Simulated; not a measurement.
# CHGaN (doublet): one geometry, many settings at a displaced geometry (v1)

Aim: run CHGaN (doublet) at one geometry under a spread of methods and options, and see what each costs and gives.

Method: the settings change from run to run; program: unnamed code, Gaussian basis.

23 further runs of the same task are left out: 1 for a known fault of the program, 12 that didn't finish, 10 set aside as unsound or not needed.

### Step 1. What is computed

The geometry is a PBE0/def2-TZVP stationary point (not a proven minimum) with its atoms shifted at random (size 0.040 Å). No spin-orbit coupling is included. The filled d shell of Ga may be among the frozen orbitals whatever the setting's name suggests; the logs give the count.

4 atoms, charge 0, spin multiplicity 2.

Atoms are counted from 1 here; the program's logs count them from 0.

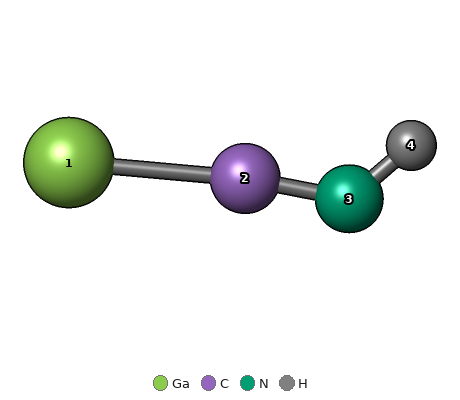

The structure; gallium green, carbon purple, nitrogen teal, hydrogen grey; atoms are numbered from 1 in the order of the file.

### Step 2. MP2 on ROHF/cc-pVDZ

Contents of in.yaml:

```yaml
crystal:
  periodic: [false, false, false]
  atoms:
    - {symbol: Ga, position_ang: [0.002337, -0.133853, 2.342016]}
    - {symbol: C, position_ang: [0.001488, -0.113467, 0.265731]}
    - {symbol: N, position_ang: [0.049472, -0.220886, -0.972452]}
    - {symbol: H, position_ang: [-0.053297, 0.468206, -1.635294]}
basis:
  gaussian: {orbitals: cc-pVDZ, point_charges: [{charge: -1.00, position_ang: [3.422, 0.798, 0.574]}]}
magnetization: {spin_polarized: false, initial_magnetization: 1}
hamiltonian: {pseudopotentials: {relativity: none}}
correlation: {method: mp2, electrons: outside_noble_gas}
scf: {lower_state_search: full}
```

On the command line:

```console
$ dft run in.yaml --threads 1 --pin off --events-out ev --progress --plain --max-ram 2393MiB
```

The log of the run:

```text
Functional definition: HF
  name "HF"
  cite "Fock, Z. Phys. 61, 126 (1930) doi:10.1007/BF01340294"
  parent pbe
  exchange = exact_x
  correlation = 0
637 factors; integrals over basis functions are off by at most 1.3e-3 eV
mean field evaluation 1: about -54858.0154 eV, gradient 2.4e1 eV
mean field evaluation 2: about -54858.0188 eV, gradient 2.4e1 eV
mean field evaluation 4: about -54859.6502 eV, gradient 3.8e0 eV
mean field evaluation 8: about -54859.7148 eV, gradient 2.1e-1 eV
mean field evaluation 16: about -54859.6302 eV, gradient 1.1e0 eV
mean field evaluation 32: about -54859.7149 eV, gradient 1.3e-1 eV
mean field evaluation 64: about -54859.7049 eV, gradient 4.5e-1 eV
mean field evaluation 96: about -54859.7160 eV, gradient 3.5e-3 eV
mean field evaluation 128: about -54817.8353 eV, gradient 1.1e2 eV
mean field -54859.71596484 eV, -2016.0573764567 hartree, gradient 1.8e-6 eV, S^2 0.750000; 10 other end points of the search recorded, 0 dependent functions left out
mean field evaluation 160: about -54859.7177 eV, gradient 6.8e-1 eV
16 core orbitals not correlated, not the lowest: weight in the atoms' cores, before any rotation towards them, 0.726 or more for the frozen orbitals, at most 0.505 for the correlated occupied ones
reference -54859.71596484 eV, -2016.0573764567 hartree; 7, 6 occupied and 37, 38 virtual orbitals, 637 factors
second order -8.76648554 eV of doubles, -0.04088595 eV of singles
Total energy: -54868.52333633 eV, -2016.3810413891 hartree
```

Run time: 21 s. Hardware: 1 thread of AMD EPYC, shared host.

### Step 3. MP2 on UHF/cc-pVDZ

Contents of in.yaml:

```yaml
crystal:
  periodic: [false, false, false]
  atoms:
    - {symbol: Ga, position_ang: [0.002337, -0.133853, 2.342016]}
    - {symbol: C, position_ang: [0.001488, -0.113467, 0.265731]}
    - {symbol: N, position_ang: [0.049472, -0.220886, -0.972452]}
    - {symbol: H, position_ang: [-0.053297, 0.468206, -1.635294]}
basis:
  gaussian: {orbitals: cc-pVDZ}
magnetization: {spin_polarized: true, initial_magnetization: 1}
correlation: {method: mp2, electrons: valence}
```

Same command.

The log of the run:

```text
Functional definition: HF
  name "HF"
  cite "Fock, Z. Phys. 61, 126 (1930) doi:10.1007/BF01340294"
  parent pbe
  exchange = exact_x
  correlation = 0
637 factors; integrals over basis functions are off by at most 1.3e-3 eV
mean field evaluation 1: about -54857.6926 eV, gradient 1.7e1 eV
mean field evaluation 2: about -54857.6963 eV, gradient 1.7e1 eV
mean field evaluation 4: about -54859.4385 eV, gradient 2.5e0 eV
mean field evaluation 8: about -54859.5001 eV, gradient 2.4e-1 eV
mean field evaluation 16: about -54858.5337 eV, gradient 4.4e0 eV
mean field evaluation 32: about -54859.4513 eV, gradient 8.0e-1 eV
mean field evaluation 64: about -54859.5001 eV, gradient 2.4e-1 eV
mean field -54859.51512840 eV, -2016.0499958536 hartree, gradient 2.2e-6 eV, S^2 0.803626; 9 other end points of the search recorded, 0 dependent functions left out
11 core orbitals not correlated: weight in the atoms' cores, before any rotation towards them, 1.000 or more for the frozen orbitals, at most 0.000 for the correlated occupied ones
reference -54859.51512840 eV, -2016.0499958536 hartree; 12, 11 occupied and 37, 38 virtual orbitals, 637 factors
second order -9.04821817 eV of doubles, -0.00000000 eV of singles
Total energy: -54868.56334656 eV, -2016.3825117382 hartree
```

Run time: 12 s. Hardware: 1 thread of AMD EPYC, shared host.

From the report: ⟨S²⟩ of the determinant 0.804 (pure doublet: 0.75).

### Step 4. MP2 on UHF/6-31G

in.yaml, as its differences from that of step 3:

```diff
@@ -8,3 +8,3 @@
 basis:
-  gaussian: {orbitals: cc-pVDZ}
+  gaussian: {orbitals: 6-31G}
 magnetization: {spin_polarized: true, initial_magnetization: 1}
```

The command is unchanged.

The log of the run:

```text
Functional definition: HF
  name "HF"
  cite "Fock, Z. Phys. 61, 126 (1930) doi:10.1007/BF01340294"
  parent pbe
  exchange = exact_x
  correlation = 0
541 factors; integrals over basis functions are off by at most 4.2e-4 eV
mean field evaluation 1: about -54848.7510 eV, gradient 1.6e1 eV
mean field evaluation 2: about -54848.7583 eV, gradient 1.6e1 eV
mean field evaluation 4: about -54850.1734 eV, gradient 2.3e0 eV
mean field evaluation 8: about -54850.2305 eV, gradient 2.6e-1 eV
mean field evaluation 16: about -54850.2608 eV, gradient 7.0e-4 eV
mean field evaluation 32: about -54850.1553 eV, gradient 1.5e0 eV
mean field evaluation 64: about -54850.2280 eV, gradient 2.4e-1 eV
mean field -54850.26075291 eV, -2015.7099038273 hartree, gradient 4.4e-6 eV, S^2 0.852876; 9 other end points of the search recorded, 0 dependent functions left out
11 core orbitals not correlated: weight in the atoms' cores, before any rotation towards them, 1.000 or more for the frozen orbitals, at most 0.000 for the correlated occupied ones
reference -54850.26075291 eV, -2015.7099038273 hartree; 12, 11 occupied and 26, 27 virtual orbitals, 541 factors
second order -10.42479951 eV of doubles, -0.00000000 eV of singles
Total energy: -54860.68555241 eV, -2016.0930081430 hartree
```

It took 8 s on 1 thread of AMD EPYC, shared host.

From the report: ⟨S²⟩ of the determinant 0.853 (pure doublet: 0.75).

### Step 5. HF/cc-pVDZ

in.yaml, as its differences from that of step 4:

```diff
@@ -8,4 +8,5 @@
 basis:
-  gaussian: {orbitals: 6-31G}
-magnetization: {spin_polarized: true, initial_magnetization: 1}
-correlation: {method: mp2, electrons: valence}
+  gaussian: {orbitals: cc-pVDZ}
+magnetization: {spin_polarized: false, initial_magnetization: 1}
+hamiltonian: {xc: hf}
+output: {orbitals: {seedname: orbitals}}
```

Same command.

The log of the run:

```text
Functional definition: HF
  name "HF"
  cite "Fock, Z. Phys. 61, 126 (1930) doi:10.1007/BF01340294"
  parent pbe
  exchange = exact_x
  correlation = 0
637 factors; integrals over basis functions are off by at most 1.3e-3 eV
mean field evaluation 1: about -54857.7503 eV, gradient 2.3e1 eV
mean field evaluation 2: about -54857.7539 eV, gradient 2.3e1 eV
mean field evaluation 4: about -54859.3590 eV, gradient 3.8e0 eV
mean field evaluation 8: about -54859.4255 eV, gradient 2.3e-1 eV
mean field evaluation 16: about -54858.1842 eV, gradient 9.1e0 eV
mean field evaluation 32: about -54859.1117 eV, gradient 1.7e0 eV
mean field evaluation 64: about -54858.6943 eV, gradient 1.6e1 eV
mean field -54859.42698939 eV, -2016.0467568050 hartree, gradient 1.4e-5 eV, S^2 0.750000; 3 other end points of the search recorded, 0 dependent functions left out
reference -54859.42698939 eV, -2016.0467568050 hartree; 23, 22 occupied and 37, 38 virtual orbitals, 637 factors
Total energy: -54859.42698939 eV, -2016.0467568050 hartree
```

Wall time 6 s (1 thread of AMD EPYC, shared host).

### Step 6. CCSDT(Q)/B on UHF/STO-3G

in.yaml, as its differences from that of step 5:

```diff
@@ -8,5 +8,4 @@
 basis:
-  gaussian: {orbitals: cc-pVDZ}
-magnetization: {spin_polarized: false, initial_magnetization: 1}
-hamiltonian: {xc: hf}
-output: {orbitals: {seedname: orbitals}}
+  gaussian: {orbitals: STO-3G}
+magnetization: {spin_polarized: true, initial_magnetization: 1}
+correlation: {method: ccsdt_q_b, electrons: outside_noble_gas}
```

Launched as before.

The log of the run:

```text
Functional definition: HF
  name "HF"
  cite "Fock, Z. Phys. 61, 126 (1930) doi:10.1007/BF01340294"
  parent pbe
  exchange = exact_x
  correlation = 0
407 factors; integrals over basis functions are off by at most 5.2e-8 eV
mean field evaluation 1: about -54215.3268 eV, gradient 1.0e1 eV
mean field evaluation 2: about -54215.3706 eV, gradient 1.0e1 eV
mean field evaluation 4: about -54216.3373 eV, gradient 2.2e0 eV
mean field evaluation 8: about -54216.6887 eV, gradient 8.4e-1 eV
mean field evaluation 16: about -54221.6641 eV, gradient 9.6e-1 eV
mean field evaluation 32: about -54221.7406 eV, gradient 2.2e-4 eV
mean field evaluation 64: about -54216.1839 eV, gradient 3.2e0 eV
mean field evaluation 96: about -54221.7406 eV, gradient 6.3e-4 eV
mean field evaluation 128: about -54221.7054 eV, gradient 7.8e-1 eV
mean field evaluation 160: about -54221.2779 eV, gradient 1.6e-1 eV
mean field evaluation 192: about -54221.6409 eV, gradient 9.4e-1 eV
mean field evaluation 224: about -54221.7454 eV, gradient 4.2e-2 eV
mean field evaluation 256: about -54221.1450 eV, gradient 2.4e-2 eV
mean field evaluation 288: about -54221.3011 eV, gradient 2.8e-1 eV
mean field evaluation 320: about -54221.1938 eV, gradient 1.5e-3 eV
mean field evaluation 352: about -54220.2797 eV, gradient 5.0e-1 eV
mean field evaluation 384: about -54219.5273 eV, gradient 2.3e-1 eV
mean field evaluation 416: about -54219.5193 eV, gradient 9.1e-2 eV
mean field evaluation 448: about -54219.1970 eV, gradient 5.3e-1 eV
mean field evaluation 480: about -54219.1499 eV, gradient 5.8e-1 eV
mean field evaluation 512: about -54219.3265 eV, gradient 9.8e-1 eV
mean field evaluation 544: about -54221.3717 eV, gradient 3.6e0 eV
mean field evaluation 576: about -54221.7395 eV, gradient 4.4e-1 eV
mean field evaluation 608: about -54221.6823 eV, gradient 1.7e-1 eV
mean field evaluation 640: about -54221.6619 eV, gradient 1.7e-2 eV
mean field evaluation 672: about -54221.6733 eV, gradient 1.2e-1 eV
mean field evaluation 704: about -54221.0335 eV, gradient 3.6e0 eV
mean field evaluation 736: about -54221.1359 eV, gradient 1.7e0 eV
mean field evaluation 768: about -54221.1694 eV, gradient 1.9e-1 eV
mean field evaluation 800: about -54221.1958 eV, gradient 2.3e-2 eV
mean field evaluation 832: about -54221.1915 eV, gradient 1.3e-2 eV
mean field evaluation 864: about -54221.2700 eV, gradient 1.0e-2 eV
mean field evaluation 896: about -54221.2730 eV, gradient 2.4e-4 eV
mean field evaluation 928: about -54219.9333 eV, gradient 5.3e-1 eV
mean field evaluation 960: about -54221.2892 eV, gradient 3.1e-4 eV
mean field -54221.74060691 eV, -1992.6122144882 hartree, gradient 2.2e-6 eV, S^2 1.898585; 29 other end points of the search recorded, 0 dependent functions left out
determinant -54221.74060691 eV, -1992.6122144882 hartree, with singles and doubles -54225.78747297 eV, -1992.7609340726 hartree
determinant -54221.73904777 eV, -1992.6121571908 hartree, with singles and doubles -54226.11952656 eV, -1992.7731368170 hartree
determinant -54221.68052752 eV, -1992.6100066112 hartree, with singles and doubles -54226.09467677 eV, -1992.7722236042 hartree
determinant -54221.67334583 eV, -1992.6097426889 hartree, with singles and doubles -54225.74273793 eV, -1992.7592900905 hartree
determinant -54221.66035966 eV, -1992.6092654560 hartree, with singles and doubles -54225.98158986 eV, -1992.7680677369 hartree
determinant -54221.34008602 eV, -1992.5974956169 hartree, with singles and doubles -54225.60712496 eV, -1992.7543064057 hartree
determinant -54221.29461775 eV, -1992.5958246887 hartree, with singles and doubles -54224.68171302 eV, -1992.7202981442 hartree
determinant -54221.28919222 eV, -1992.5956253044 hartree, with singles and doubles -54224.85802509 eV, -1992.7267774931 hartree
determinant -54221.27296377 eV, -1992.5950289195 hartree, with singles and doubles -54225.50922213 eV, -1992.7507085429 hartree
determinant -54221.26985284 eV, -1992.5949145952 hartree, with singles and doubles -54225.78874812 eV, -1992.7609809337 hartree
determinant -54221.19375015 eV, -1992.5921178729 hartree, with singles and doubles -54225.21941460 eV, -1992.7400583129 hartree
determinant -54221.19126110 eV, -1992.5920264018 hartree, with singles and doubles -54225.44895770 eV, -1992.7484938661 hartree
determinant -54221.19014371 eV, -1992.5919853386 hartree, with singles and doubles -54225.60146031 eV, -1992.7540982337 hartree
determinant -54221.14462923 eV, -1992.5903127122 hartree, with singles and doubles -54225.41467120 eV, -1992.7472338603 hartree
determinant -54220.98958444 eV, -1992.5846149216 hartree, with singles and doubles -54224.96119330 eV, -1992.7305688550 hartree
determinant -54220.24136684 eV, -1992.5571184319 hartree, with singles and doubles -54224.95009201 eV, -1992.7301608900 hartree
determinant -54220.05088971 eV, -1992.5501185262 hartree, with singles and doubles -54224.51697888 eV, -1992.7142442762 hartree
determinant -54219.52785127 eV, -1992.5308972184 hartree, with singles and doubles -54222.93750512 eV, -1992.6561996862 hartree
determinant -54219.51976320 eV, -1992.5305999873 hartree, with singles and doubles -54223.62513963 eV, -1992.6814697882 hartree
determinant -54221.74060691 eV, -1992.6122144882 hartree, with singles and doubles -54225.78950043 eV, -1992.7610085807 hartree
determinant -54221.73904777 eV, -1992.6121571908 hartree, with singles and doubles -54226.12014189 eV, -1992.7731594300 hartree
determinant -54221.68052752 eV, -1992.6100066112 hartree, with singles and doubles -54226.09560760 eV, -1992.7722578116 hartree
determinant -54221.67334583 eV, -1992.6097426889 hartree, with singles and doubles -54225.74506244 eV, -1992.7593755145 hartree
determinant -54221.66035966 eV, -1992.6092654560 hartree, with singles and doubles -54225.98137486 eV, -1992.7680598357 hartree
determinant -54221.34008602 eV, -1992.5974956169 hartree, with singles and doubles -54225.67624188 eV, -1992.7568464055 hartree
determinant -54221.26985284 eV, -1992.5949145952 hartree, with singles and doubles -54225.79052383 eV, -1992.7610461899 hartree
determinant -54221.19014371 eV, -1992.5919853386 hartree, with singles and doubles -54225.60353544 eV, -1992.7541744933 hartree
mean field evaluation 992: about -54221.6805 eV, gradient 8.7e-6 eV
16 core orbitals not correlated, not the lowest: weight in the atoms' cores, before any rotation towards them, 0.097 or more for the frozen orbitals, at most 0.119 for the correlated occupied ones
reference -54221.68052752 eV, -1992.6100066112 hartree; 7, 6 occupied and 6, 7 virtual orbitals, 407 factors
second order -3.64985924 eV of doubles, -0.00000000 eV of singles
cycle   1  -3.84121141 eV  change   -1.9e-1 eV  update   1.2e-1
cycle   2  -4.20379206 eV  change   -3.6e-1 eV  update   6.8e-2
cycle   3  -4.58668218 eV  change   -3.8e-1 eV  update   4.4e-2
cycle   4  -4.61731540 eV  change   -3.1e-2 eV  update   1.8e-2
cycle   5  -4.63349630 eV  change   -1.6e-2 eV  update   6.4e-3
cycle   6  -4.64217161 eV  change   -8.7e-3 eV  update   3.2e-3
cycle   7  -4.63960879 eV  change    2.6e-3 eV  update   1.2e-3
cycle   8  -4.63966871 eV  change   -6.0e-5 eV  update   6.3e-4
cycle   9  -4.64057687 eV  change   -9.1e-4 eV  update   3.6e-4
cycle  10  -4.64030272 eV  change    2.7e-4 eV  update   1.9e-4
cycle  11  -4.64031800 eV  change   -1.5e-5 eV  update   9.9e-5
cycle  12  -4.64028260 eV  change    3.5e-5 eV  update   4.0e-5
cycle  13  -4.64028653 eV  change   -3.9e-6 eV  update   1.8e-5
cycle  14  -4.64031709 eV  change   -3.1e-5 eV  update   7.8e-6
cycle  15  -4.64032224 eV  change   -5.1e-6 eV  update   3.6e-6
cycle  16  -4.64031740 eV  change    4.8e-6 eV  update   1.8e-6
cycle  17  -4.64031708 eV  change    3.2e-7 eV  update   1.0e-6
cycle  18  -4.64031511 eV  change    2.0e-6 eV  update   5.4e-7
cycle  19  -4.64031503 eV  change    8.6e-8 eV  update   2.6e-7
perturbative correction -0.00842048 eV, -0.0003094468 hartree
Total energy: -54226.32926302 eV, -1992.7808444900 hartree
```

Wall time 89 s (1 thread of AMD EPYC, shared host).

From the report: ⟨S²⟩ of the determinant 1.894 (pure doublet: 0.75); correlation -4.6487 eV; T1 0.046; largest double amplitude 0.11. The determinant is far from a pure spin state, so its energy mixes those of several spin states (harmless only where they are near-degenerate, as at dissociation).

(Continued in part 2 of 2.)
